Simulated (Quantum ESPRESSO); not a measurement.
# BAs (F-43m): from the cell to the phonon bands, part 3 of 3

How does BAs (F-43m) vibrate, and is this structure a minimum?

Quantum ESPRESSO 7.5; DFT LDA, scalar-relativistic, plane waves, GBRV ultrasoft pseudopotentials.

So far, highest frequency (cm⁻¹): step 7 (interpolated phonon bands) 741. The relaxed cell has a = 4.748 Å (conventional setting).

### Step 11. Sum rules set otherwise (asr no)

Without the rule the raw error of the acoustic modes shows.

dynmat.in reads:

```
 &input
    fildyn='x.dyn1',
    asr='no',
    fileig='dynmat.eig',
    lperm=.true.,
 /
```

Started as:

```sh
> dynmat.x -in dynmat.in > dynmat.out
```

What it wrote:

```text
[banner, memory and clock lines left out]
Program DYNMAT v.7.5

     Reading Dynamical Matrix from file x.dyn1
     ...Force constants read
     ...epsilon and Z* read
     A direction for q was not specified:TO-LO splitting will be absent

     Polarizability (A^3 units)
     multiply by 0.248217 for Clausius-Mossotti correction
        19.349626   -0.000000   -0.000000
        -0.000000   19.349626    0.000000
        -0.000000    0.000000   19.349626

     IR activities are in (D/A)^2/amu units

# mode   [cm-1]    [THz]      IR
    1     -8.31   -0.2491    0.0020
    2     -8.31   -0.2491    0.0020
    3     -8.31   -0.2491    0.0020
    4    702.09   21.0481    0.7596
    5    702.09   21.0481    0.7596
    6    702.09   21.0481    0.7596

Electronic dielectric permittivity tensor (relative, adimensional)
        10.086219   -0.000000   -0.000000
        -0.000000   10.086219    0.000000
        -0.000000    0.000000   10.086219

 ... with zone-center polar mode contributions
        10.209033   -0.000000    0.000000
        -0.000000   10.209033   -0.000000
         0.000000   -0.000000   10.209033
```

The job ended after 0.49 s (1 thread of Arm Neoverse N1, shared host).

Read from the output:

| Quantity | Value |
| --- | --- |
| mean static dielectric constant | 10.21 |

Zone-centre frequencies as printed; negative means imaginary. Modes:

```tsv
mode	frequency (cm⁻¹)
1	-8.31
2	-8.31
3	-8.31
4	702.1
5	702.1
6	702.1
```

Against the first rule no mode moves by more than 8.4 cm⁻¹.

### Step 12. Modes along a direction of q (1 0 0)

A longitudinal polar mode sets up a macroscopic field that stiffens it; the term hangs on the direction from which q goes to zero.

dynmat.in reads:

```
 &input
    fildyn='x.dyn1',
    asr='simple',
    fileig='dynmat.eig',
    q(1)=1.0,
    q(2)=0.0,
    q(3)=0.0,
 /
```

Started as:

```sh
> dynmat.x -in dynmat.in > dynmat.out
```

What it wrote:

```text
[banner, memory and clock lines left out]
Program DYNMAT v.7.5

     Reading Dynamical Matrix from file x.dyn1
     ...Force constants read
     ...epsilon and Z* read

     Polarizability (A^3 units)
     multiply by 0.248217 for Clausius-Mossotti correction
        19.349626   -0.000000   -0.000000
        -0.000000   19.349626    0.000000
        -0.000000    0.000000   19.349626

     IR activities are in (D/A)^2/amu units

# mode   [cm-1]    [THz]      IR
    1     -0.00   -0.0000    0.0000
    2      0.00    0.0000    0.0000
    3      0.00    0.0000    0.0000
    4    702.17   21.0506    0.6746
    5    702.17   21.0506    0.6746
    6    705.96   21.1641    0.6746
```

It took 0.49 s on 1 thread.

Numbers from this step:

| Property | Result |
| --- | --- |
| highest mode moved by the LO-TO term | 706.0 cm⁻¹ |

Zone-centre frequencies as printed; negative means imaginary. Modes:

```tsv
mode	frequency (cm⁻¹)
1	0
2	0
3	0
4	702.2
5	702.2
6	706
```

The field moves one mode, from 702 to 706 cm⁻¹; the others stay.

### Step 13. The dispersion under another sum rule (asr no)

The sum rule corrects the force constants themselves, so it can shift branches at any wavevector, low ones most.

matdyn.in reads:

```
 &input
    asr='no',
    flfrc='x.fc',
    flfrq='x.freq',
    flvec='x.modes',
    q_in_band_form=.true.,
    q_in_cryst_coord=.true.,
 /
8
  0.0000000   0.0000000   0.0000000   8  ! GAMMA
 -0.0000000   0.5000000   0.5000000   8  ! X
 -0.0000000   0.6250000   0.3750000   1  ! U
 -0.3750000   0.3750000  -0.0000000   8  ! K
  0.0000000   0.0000000   0.0000000   8  ! GAMMA
 -0.0000000   0.5000000  -0.0000000   8  ! L
 -0.2500000   0.5000000   0.2500000   8  ! W
 -0.0000000   0.5000000   0.5000000   1  ! X
```

Started as:

```sh
> matdyn.x -in matdyn.in > matdyn.out
```

What it wrote:

```text
[banner, memory and clock lines left out]
Program MATDYN v.7.5

 mass for atomic type   1 not given; uses mass from file x.fc
 mass for atomic type   2 not given; uses mass from file x.fc
```

Run time: 0.5 s. Hardware: 1 thread.

Read from the output:

```
lowest frequency on the path : -8.31 cm⁻¹
```

Matdyn.x, sum rule no. The phonon branches at the labelled points (cm⁻¹):

```tsv
point	branch 1	branch 2	branch 3	branch 4	branch 5	branch 6
Γ	-8	-8	-8	702	702	706
X	191	191	322	640	640	741
U	190	245	289	630	645	725
jump to K	190	245	289	630	645	725
Γ	-8	-8	-8	702	702	706
L	138	138	313	678	678	712
W	224	256	267	631	641	716
X	191	191	322	640	640	741
```

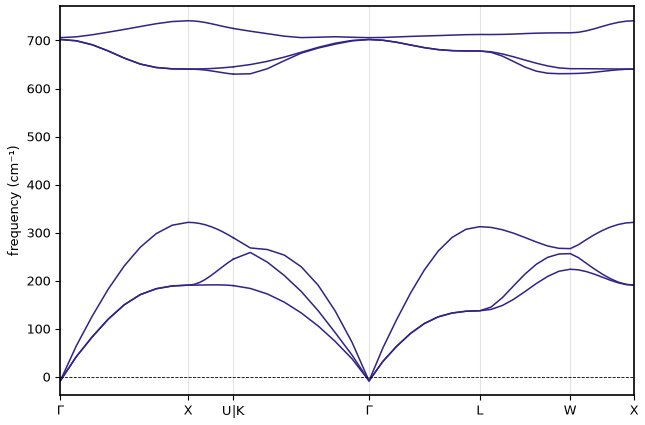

Phonon branches along the path.

At the labelled points the branches move by no more than 8.4 cm⁻¹.

### Step 14. Results

```json
{"space group after relaxation": "F-43m", "volume per atom": "13.4 Å³", "gap on the k-mesh": "1.12 eV", "highest optical zone-centre mode (no LO-TO term)": "702.2 cm⁻¹", "highest mode moved by the LO-TO term (probably not converged in the k mesh)": "706.0 cm⁻¹", "mean high-frequency dielectric constant (probably not converged in the k mesh)": "10.1", "largest Born charge in size (third of the trace) (probably not converged in the k mesh)": "0.569 e", "mean static dielectric constant (probably not converged in the k mesh)": "10.2", "q mesh": "4×4×4", "lowest mode on the q mesh (acoustic ones at the zone centre apart)": "111.1 cm⁻¹", "zero-point energy per atom": "82.4 meV", "heat capacity at 300 K": "17.0 J/(mol atoms K)", "vibrational entropy at 300 K": "15.7 J/(mol atoms K)", "imaginary modes on the q mesh": "none"}
```

In words: BAs (F-43m) is dynamically stable on the 4×4×4 mesh; its spectrum reaches 741 cm⁻¹. At the LDA level the optical modes of BAs (F-43m) at the zone centre (no LO-TO term) lie at 702 cm⁻¹. Along the directions run, the highest mode that the macroscopic field moves lies at 706 cm⁻¹. Lattice motion raises the mean dielectric constant from 10.09 to 10.20. The Born charges miss their sum rule by 0.086 e, a sign that the k mesh or the cutoff is short for the field response. ε∞, the Born charges and what follows from them are probably not converged in the k mesh. The Lyddane-Sachs-Teller relation holds: (ωLO/ωTO)² is 1.01 and ε₀/ε∞ is 1.01. These are harmonic frequencies at zero temperature: anharmonic shifts and linewidths and thermal expansion are left out.

Comparison with the measured values:

| quantity | measured | LDA GBRV ultrasoft, Quantum ESPRESSO |
| --- | --- | --- |
| lattice constant a (Å) | 4.7741 | 4.748 (-0.5 %) |
| band gap (gap on the k-mesh) (eV) | 1.82 | 1.12 (-0.70 eV) |

Measured values from arxiv:1906.04101 (2019) and arxiv:1911.11281 (2019).

How well it matches: The lattice constant a is off by -0.5 %: good agreement. The band gap is off by -0.70 eV. Local and semilocal functionals usually give gaps below the measured ones. The computed gap is read on a k-mesh, which can miss the band edges. An optical gap can lie under the band gap by the exciton's binding. Zero-point and thermal motion shift the measured gap. The grades are ours: good and fair within 0.7 and 1.5 % for the lattice constant a. For lattice constants the calculation has a static lattice, without zero-point motion or thermal expansion (measured at up to 100 K). Limits of convergence are named above.

[Host names and launcher messages were left out of these logs when they were recorded.]

[Logs are printed without paths, hosts, clocks, repeated set-up lines and the standing remarks that a program may print on its own settings, such as how far it seeks lower states.]

[Hosts, paths, dates, database ids (printed as entryN), source tags and the programs' standing remarks are cut or masked in the printed files.]
